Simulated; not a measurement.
# Majority and minority states of GdTiSi

GdTiSi (space group P4/nmm, No. 129), with a = 4.046 Å and c = 7.640 Å. An r²SCAN calculation by the program (a plane-wave cutoff of 500 eV and 8 × 8 × 6 k-points); the density of states was taken on 14 × 14 × 8 k-points. Moments: Gd 7.2 μB and Ti −0.8 μB, where a minus sign marks those against the net moment. Other orders can lie lower.

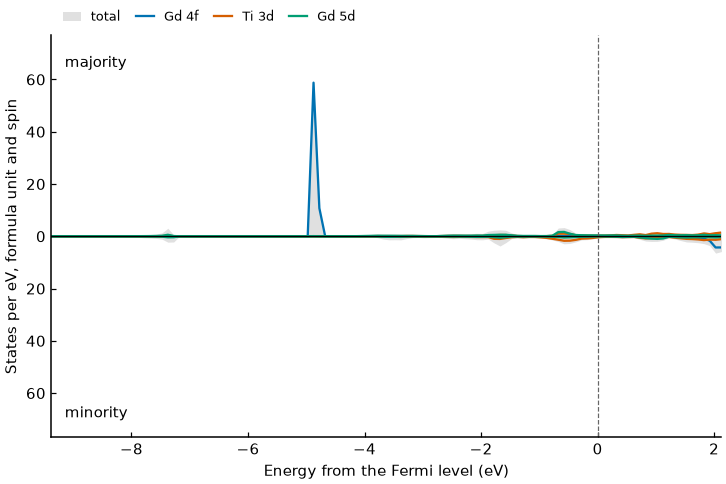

The net spin moment, the surplus of filled majority states, is 6.64 μB per formula unit. At the Fermi level the two spins have 0.75 (majority) and 0.64 (minority) states per eV and formula unit. Without a U, r²SCAN puts filled 4f states too high and empty ones too low, by several eV in all.

Measured cost: 1.8 min on 4 threads of Arm Neoverse V2, shared host (SCF, bands and DOS, r2SCAN, spin-polarised, GdTiSi, 6 atoms, k-mesh 8×8×6, cutoff 500 eV, dense mesh 14×14×8).
